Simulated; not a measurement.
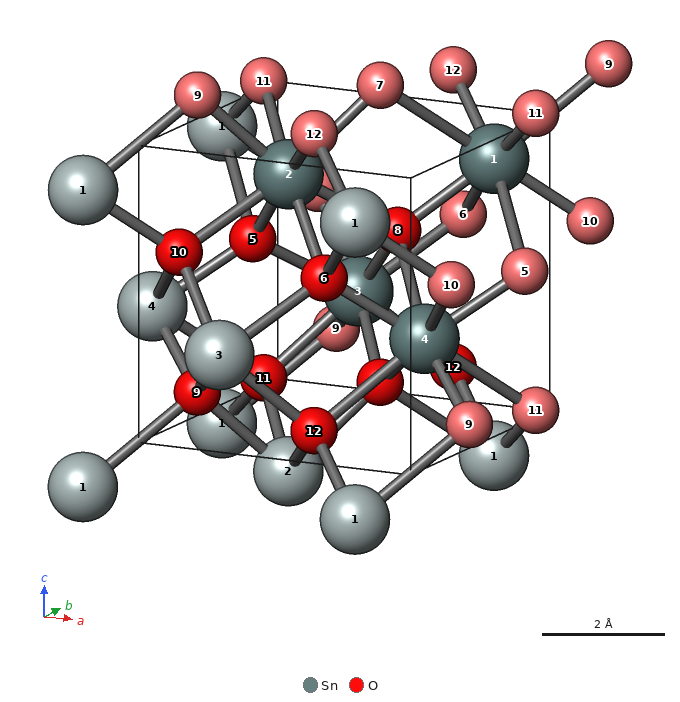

*The structure (ball-and-stick view of the cell of the calculation, seen at an oblique angle; neighbours outside the cell are drawn fainter; atoms are numbered from 1 in the order of the input). An atom can appear more than once, as a periodic image.*

Run report: SnO₂, single-point calculation

The run: single-point calculation of SnO₂ (12 atoms in the cell). Method and program: DFT LDA+D3(BJ), scalar-relativistic, plane waves, PAW, PAW set soft_1, no spin polarisation.

The structure derives from a Materials Project entry. Figures and captions count atoms from 1; the log counts them from 0 in places.

### Input file
```yaml
crystal:
  lattice:
    - [3.5575294445, 2.0539405825, 2.9070862415]
    - [-3.5575294445, 2.0539405825, 2.9070862415]
    - [0.0, -4.1078811649, 2.9070862415]
  atoms:
    - { symbol: Sn, position: [0.864588768, 0.8644160644, 0.8645024145] }
    - { symbol: Sn, position: [0.363645363, 0.3658977543, 0.86483512] }
    - { symbol: Sn, position: [0.3658596016, 0.8648664134, 0.3636790324] }
    - { symbol: Sn, position: [0.8648038254, 0.3636835154, 0.3658640855] }
    - { symbol: O, position: [0.1300412743, 0.5654093718, 0.5791396473] }
    - { symbol: O, position: [0.5969908352, 0.1664318006, 0.5832598494] }
    - { symbol: O, position: [0.6012048002, 0.5611954056, 0.1482368982] }
    - { symbol: O, position: [0.6121843053, 0.6647488737, 0.6384671106] }
    - { symbol: O, position: [0.1309934083, 0.166298291, 0.1486461996] }
    - { symbol: O, position: [0.1142131441, 0.067736122, 0.638867405] }
    - { symbol: O, position: [0.1196370283, 0.6645586747, 0.0881338398] }
    - { symbol: O, position: [0.6131751165, 0.0623122412, 0.093814399] }
basis:
  ecutwfc: 520.0
kpoints:
  mp_grid: { grid: [6, 6, 6] }
hamiltonian:
  xc: lda
  pseudopotentials: { kind: paw, paw: { folder: soft_1 } }
  dispersion: d3bj
scf:
  occupations: { method: gaussian, width: 0.05 }
output:
  forces: true
  stress: true
  eigenvalues: true
  write_density: true
  write_potential: true
  elf: true
  volumetric_format: npy
```

Hardware: 4 threads of Intel Xeon (Granite Rapids), 32 GiB of memory available, shared host.

Command:
```bash
dft run input.yaml --threads 4 --pin off --max-ram 8192MiB --backend cpu --events-out ev --progress --plain --runs-dir out
```

### Output
```
Warning: [file] the record states the generating functional pbe (its physics header spells it `PBE`), which answers neither for hamiltonian.xc's functional nor for the lda family's — results may be inconsistent (PPs are generated against a specific XC)
Warning: [file] the record states the generating functional pbe (its physics header spells it `PBE`), which answers neither for hamiltonian.xc's functional nor for the lda family's — results may be inconsistent (PPs are generated against a specific XC)
Warning: the engine holds no damping parameters fitted to this dispersion correction and functional, so the run takes those fitted to pbe (hamiltonian.dispersion, under Limitations)
Engine: dft, x86_64-unknown-linux-gnu
Pseudopotentials: kind: paw
Pseudopotential: Sn, paw, valence charge 14, recommended cutoff 420 eV (normal), [file]
Pseudopotential: O, paw, valence charge 6, recommended cutoff 420 eV (normal), [file]
Functional definition: SPW92
  exchange = slater_x
  correlation = pw_c
Crystal: 12 atoms, lattice volume = 127.452 Å³
Basis set: ecut = 520 eV, 3407 PW (Γ)
Bands: 64, of which v1, the nominal top of the filled ones, is band 52 counted from 1 (51 counted from 0)
Symmetry: 1 space group operations
Space group: P1 (ITA 1), of the structure as read, at distance tolerance 5.0e-5 Å
k-points: 112 of 216 (time reversal used)
Non-local potential: Sn, projectors of the file, l = 0: 2, l = 1: 2, l = 2: 2, l = 3: 1
Non-local potential: O, projectors of the file, l = 0: 2, l = 1: 2, l = 2: 1
PAW form: soft (Blöchl's): semilocal exchange-correlation on the pseudo side does not see the compensation charge
PAW frozen core: Sn, regenerated for the run's functional, and the local potential with it (the file was generated under x = pbe(κ = 0.804, μ = 0.2195149727645171), c = pbe(β = 0.06672455060314922))
PAW frozen core: O, regenerated for the run's functional, and the local potential with it (the file was generated under x = pbe(κ = 0.804, μ = 0.2195149727645171), c = pbe(β = 0.06672455060314922))
PAW one-centre angular grid: Sn, 590 points (default); XC on 64 Gauss nodes
PAW one-centre angular grid: O, 110 points (default); XC on 64 Gauss nodes
Initial density: superposition of atomic densities (chi_scale 0.1, normalization cell, long waves kept (reshape's long-wave potential 0.02 eV rms))
Initial wavefunctions: pseudopotential atomic-orbital guess
Functional: x = slater, c = lda
SCF iter   1: F=—  HF=-27963.478133 eV  |F-HF|=—  |Δ(HF+E_count)|=         —  Δρ=7.18e-2  dr2=5.17e0  ethr=3.10e-3  ⟨swp⟩=6.1  Hψ=28606  notcnv=0  defer=59
preconditioner: auto → Resta (q_TF=auto, 2.637 Å⁻¹)  ε∞=3.9  [insulator: Δε(μ)=1.507 eV  Ē_g=19.766 eV  σ=0.050 eV  W_gap=1.00  n_scr=32 (ndim 8)  ℏωp=33.5 eV  f_vac=0.000  D(μ)=0.00/eV (n_scr^D=0)  ε∞_Penn≈3.9]
SCF iter   2: F=—  HF=-27962.417630 eV  |F-HF|=—  |Δ(HF+E_count)|=    1.06e0  Δρ=3.65e-2  dr2=1.36e0  ethr=3.10e-3  ⟨swp⟩=3.0  Hψ=14589  notcnv=0  defer=864
SCF iter   3: F=—  HF=-27962.028187 eV  |F-HF|=—  |Δ(HF+E_count)|=   3.89e-1  Δρ=5.16e-3  dr2=3.53e-2  ethr=1.31e-3  ⟨swp⟩=2.0  Hψ=9112  notcnv=0  defer=864
SCF iter   4: F=—  HF=-27962.023036 eV  |F-HF|=—  |Δ(HF+E_count)|=   5.15e-3  Δρ=1.17e-3  dr2=2.01e-3  ethr=3.39e-5  ⟨swp⟩=2.9  Hψ=13852  notcnv=0  defer=862
SCF iter   5: F=—  HF=-27962.023245 eV  |F-HF|=—  |Δ(HF+E_count)|=   2.09e-4  Δρ=2.24e-4  dr2=4.88e-5  ethr=1.93e-6  ⟨swp⟩=2.2  Hψ=9424  notcnv=0  defer=862
SCF iter   6: F=—  HF=-27962.023253 eV  |F-HF|=—  |Δ(HF+E_count)|=   7.83e-6  Δρ=7.20e-5  dr2=4.44e-6  ethr=4.69e-8  ⟨swp⟩=2.0  Hψ=12562  notcnv=0  defer=862
SCF iter   7: F=—  HF=-27962.023251 eV  |F-HF|=—  |Δ(HF+E_count)|=   1.22e-6  Δρ=1.35e-5  dr2=1.60e-7  ethr=4.27e-9  ⟨swp⟩=2.0  Hψ=12128  notcnv=0  defer=862
SCF iter   8: F=-27962.023251 eV  HF=-27962.023251 eV  |F-HF|=3.24e-10  |Δ(HF+E_count)|=   1.18e-7  Δρ=1.88e-6  dr2=5.74e-9  ethr=9.62e-11  ⟨swp⟩=15.7  Hψ=57014  notcnv=0
SCF 1 converged in 8 iterations: F = -27962.023251 eV  dr2 = 5.74e-9
  greatest PAW one-centre occupation: 0.996 electrons in one spin orbital (limit 2), on the Sn atom at site 2 (counted from 0), in its partial waves of l = 2
SCF converged after 8 iterations
Free energy (F): -27962.023251 eV
Harris-Foulkes:  -27962.023251 eV  (|F-HF|=3.24e-10)
Internal energy: -27962.023251 eV  (E = F + TS)
E sigma→0 (E₀):  -27962.023251 eV
Fermi energy:    11.824855 eV
--- Per-component energies (eV) ---
  E_band       = -35.796917
  E_kinetic    = 2043.843442
  E_local      = -5346.035709  (includes V_loc(G=0)·N_el)
  E_nonlocal   = 1037.555832
  E_hartree    = 2482.263520
  E_xc         = -1064.625815
  E_vxc        = -1052.380096  (∫ρ·V_xc dr)
  E_paw        = -18134.958299  (= ΣΔE_a)
  E_vpaw       = -1683.311618  (= ΣTr[D̂ρ^β])
  E_aug_tail   = 0.002021  (compensation charges beyond the density's cutoff)
  E_ewald      = -8979.540011
  E_disp       = -3.003167  (pairwise vdW)
  E_core_change = 2.474936  (= ΣΔE_core)
  E_smearing   = -0.000000  (= −TS)
  E_closure    = 0.000000  (closes the sum)
  Σ components = -27962.023251   (vs F -27962.023251, Δ=0.00e0)
--- Forces (eV/Å), atoms counted from 1 ---
  atom   1  Sn     0.00315830    -0.03635581    -0.00232433
  atom   2  Sn    -0.01015323     0.00181207     0.01411225
  atom   3  Sn    -0.09272501    -0.16857048    -0.01743632
  atom   4  Sn     0.07384160    -0.10567839    -0.01476197
  atom   5  O     -0.04609446    -0.31156271     0.43161531
  atom   6  O      0.04758710    -0.44520987     0.19705496
  atom   7  O     -0.18721249     0.48103128    -0.30239431
  atom   8  O      0.11813259    -0.19522149     0.03112807
  atom   9  O      0.15265747     0.38013981    -0.32412224
  atom  10  O     -0.06479410    -0.01946925     0.12446758
  atom  11  O      0.08197521     0.09507831    -0.18303367
  atom  12  O     -0.07636687     0.32400465     0.04568696
  max |Σ_I F_I| component: 7.71e-6 eV/Å
--- Stress (GPa, compression-positive) ---
        2.463696      -3.389658      -4.625981
       -3.389658       0.728183       1.499558
       -4.625981       1.499558       1.541640
  P = ⅓ Tr σ = 1.5778 GPa (15.778 kbar)
--- Band table (eV; the first three rows and the last of 112) ---
  k-point 0: bands = ["-9.4588", "-9.3712", "-9.3351", "-8.9501", "-8.7937", "-8.7116", "-8.6878", "-8.6364", "-8.6039", "-8.5973", "-8.5571", "-8.5397", "-8.5225", "-8.5148", "-8.5008", "-8.4957", "-8.4545", "-8.4400", "-8.3992", "-8.3315", "-7.9790", "-6.0003", "-5.8823", "-5.6204", "-4.3657", "-3.7469", "-3.6521", "-3.4953", "2.8041", "2.9623", "3.9379", "5.9444", "5.9540", "6.1187", "6.1467", "6.1882", "6.2211", "8.4468", "8.7878", "8.9489", "9.5703", "9.8223", "10.1443", "10.3752", "10.5619", "11.0005", "11.0326", "11.1448", "11.1609", "11.2025", "11.2137", "11.3081", "12.3309", "15.2030", "16.4073", "16.5970", "18.8410", "18.9156", "19.0781", "19.1437", "19.8515", "20.6903", "20.8326", "21.8385"]
  k-point 1: bands = ["-9.4211", "-9.3382", "-9.3062", "-8.9576", "-8.8481", "-8.7345", "-8.6653", "-8.6625", "-8.6312", "-8.5960", "-8.5632", "-8.5526", "-8.5420", "-8.5217", "-8.5134", "-8.4928", "-8.4580", "-8.4412", "-8.4009", "-8.3379", "-7.8792", "-6.0960", "-5.8274", "-5.4861", "-4.2847", "-3.8801", "-3.6884", "-3.6706", "2.8826", "3.2683", "3.9481", "5.8417", "5.8669", "6.0465", "6.1999", "6.3253", "6.8733", "7.9868", "8.6931", "8.9359", "9.0402", "9.8285", "10.2127", "10.4262", "10.6228", "10.7414", "10.8340", "10.8468", "11.1272", "11.1402", "11.2108", "11.2982", "13.1010", "15.4377", "16.3735", "16.6098", "18.7315", "18.7667", "19.1926", "19.4525", "19.5743", "21.0352", "21.1209", "21.8451"]
  k-point 2: bands = ["-9.3106", "-9.2457", "-9.2242", "-9.0049", "-8.9676", "-8.9169", "-8.6500", "-8.6396", "-8.6234", "-8.6145", "-8.5806", "-8.5634", "-8.5503", "-8.5471", "-8.5365", "-8.5031", "-8.4622", "-8.4452", "-8.3970", "-8.3555", "-7.5850", "-6.5843", "-5.3839", "-5.1322", "-4.2486", "-4.1302", "-4.1017", "-3.7868", "3.0883", "3.5912", "4.4526", "5.7099", "5.7617", "5.9572", "6.5962", "6.9930", "7.2009", "7.5187", "7.8607", "8.2209", "9.3622", "9.6475", "9.9739", "10.3104", "10.3806", "10.4344", "10.6738", "10.6913", "11.1083", "11.1323", "11.1922", "11.2691", "14.2526", "15.8179", "16.2591", "16.7014", "18.2304", "18.7817", "19.1227", "19.9494", "20.5194", "21.0125", "21.4330", "21.6585"]
  k-point 111: bands = ["-9.3417", "-9.3121", "-9.2898", "-9.2527", "-8.8304", "-8.8245", "-8.7487", "-8.6989", "-8.6605", "-8.6567", "-8.6463", "-8.6345", "-8.5178", "-8.4854", "-8.4703", "-8.4442", "-8.4328", "-8.4294", "-8.3531", "-8.3445", "-5.9778", "-5.7487", "-5.4083", "-5.2809", "-4.9919", "-4.9663", "-4.9004", "-4.8189", "4.9890", "5.0169", "5.2076", "5.3075", "7.3113", "7.3697", "7.6053", "7.6694", "7.8069", "7.9005", "8.0918", "8.1777", "8.3491", "8.4162", "9.0377", "9.1860", "9.4577", "9.4989", "9.5093", "9.5902", "9.7621", "9.8637", "9.9269", "10.0034", "16.1822", "16.3647", "16.7816", "16.8149", "18.6965", "19.1202", "20.1170", "21.0247", "21.5208", "21.7905", "21.8923", "22.0570"]
```

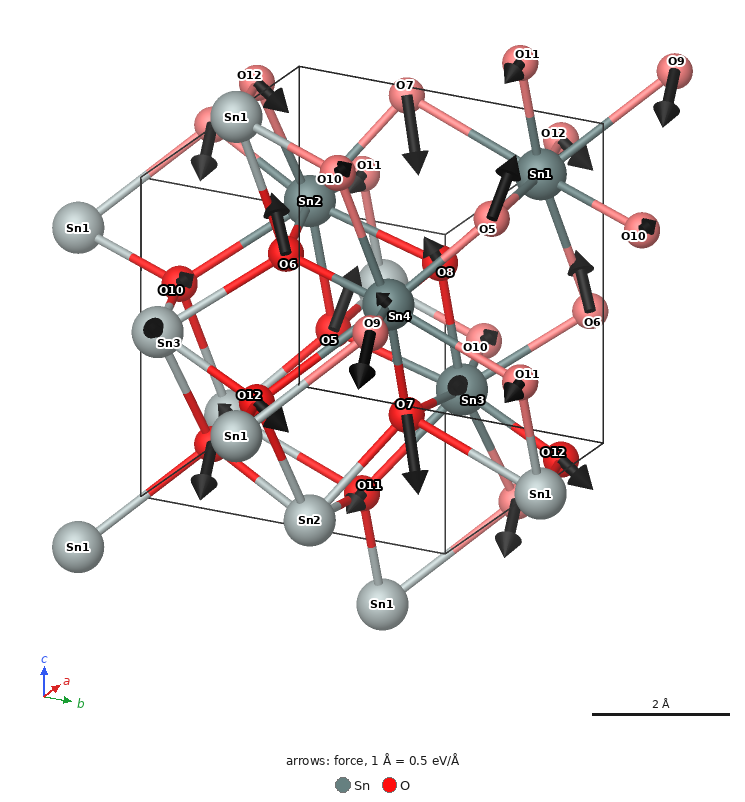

*Forces on the atoms as black arrows (ball-and-stick view of the cell of the calculation, seen at an oblique angle; neighbours outside the cell are drawn fainter; atoms are numbered from 1 in the order of the input); the smallest are left out.*

The largest act on O7 (0.60 eV/Å); O5 (0.53 eV/Å); O9 (0.52 eV/Å); O6 (0.49 eV/Å), among others. The geometry is not a stationary point of this energy.

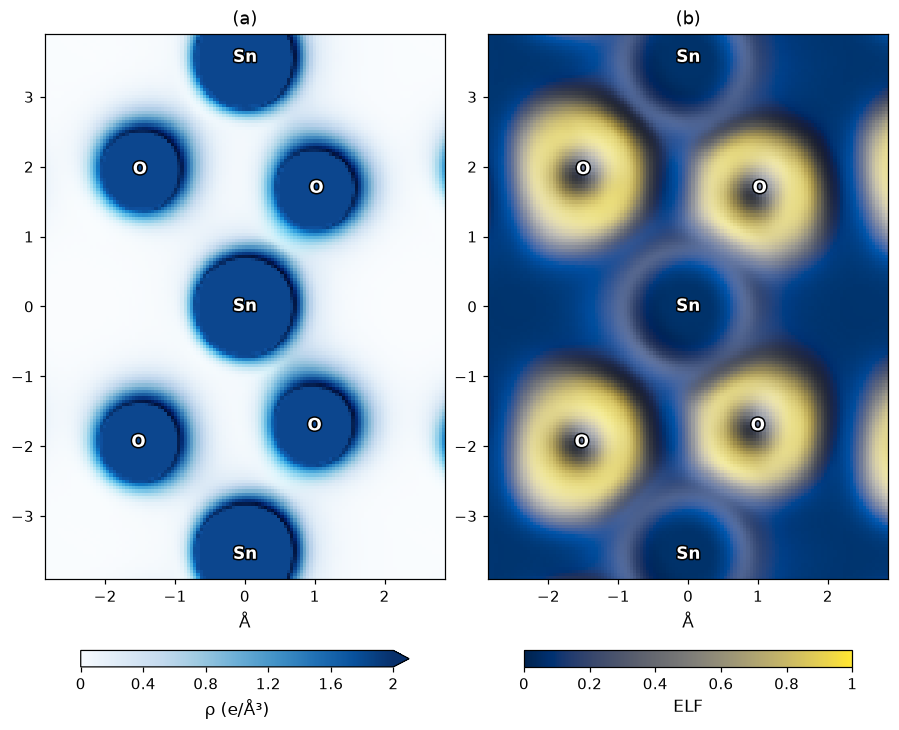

*(a) valence charge density (pseudo); (b) electron localisation function on the (101) plane of the conventional cell.*

The section cuts through Sn and O sites. Sn–O (1.98 Å): ρ is about 0.78 e/Å³ halfway; the ELF is about 0.30 at the midpoint. Sn–O (2.09 Å): ρ at the midpoint is about 0.6 e/Å³; the ELF is about 0.25 at the midpoint. Sn–O (2.14 Å): ρ at the midpoint is about 0.55 e/Å³; the ELF is about 0.25 at the midpoint. Sn–O (2.20 Å): ρ at the midpoint is about 0.48 e/Å³; the ELF is about 0.25 at the midpoint. Away from the nuclei the density in this plane falls to 0.02 e/Å³ at its lowest. In a PAW calculation such maps are meaningful between the atoms, not at the nuclei.

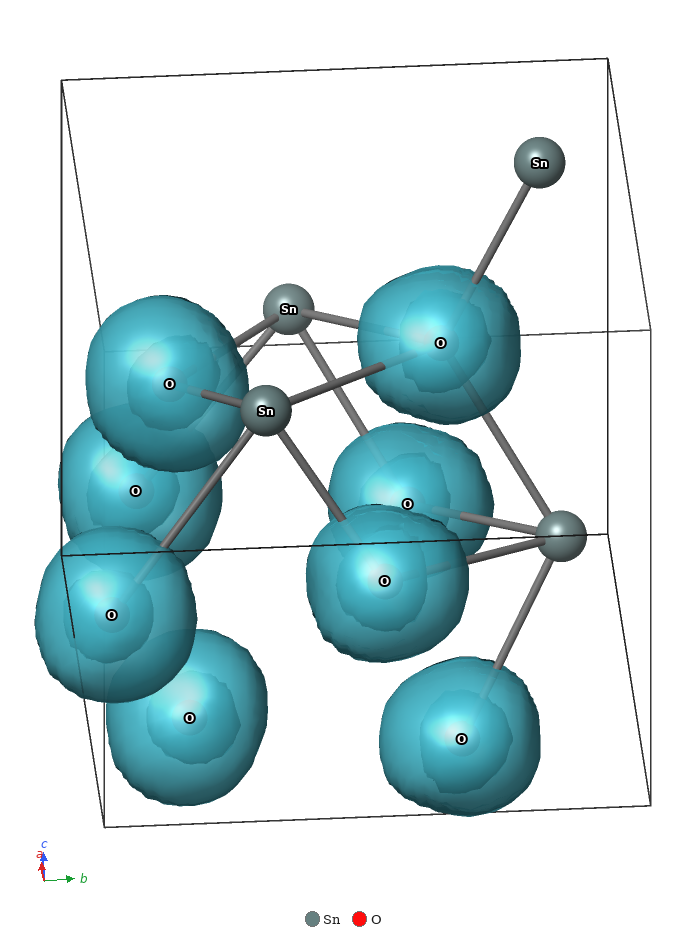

*Isosurface of the electron localisation function at 0.75 (cyan), seen at an oblique angle. Core shells and regions of very low density are left out. Sticks mark near contacts. The outline is the cell set on symmetry axes.*

Values along the shortest contacts: Sn–O (1.98 Å): the ELF is about 0.30 at the midpoint. Sn–O (2.09 Å): the ELF is about 0.25 at the midpoint.

### Key numbers

| quantity | value |
| --- | --- |
| outcome | converged |
| space group (tolerance 0.01 Å) | P1 (1) |
| electrons treated | 104 |
| free energy | −27962.0233 eV |
| Fermi energy | 11.825 eV |
| gap on the k-point mesh | 1.01 eV |
| pressure | 1.58 GPa |
| largest force (length of the vector) | 0.598 eV/Å |
| wall time | 19 s (CPU time 74 s) |
| peak memory | 1.1 GiB |

### Notes

Notes on the run: the PAW datasets were made with another functional; the dispersion correction has no parameters fitted for this combination and takes those fitted for PBE.
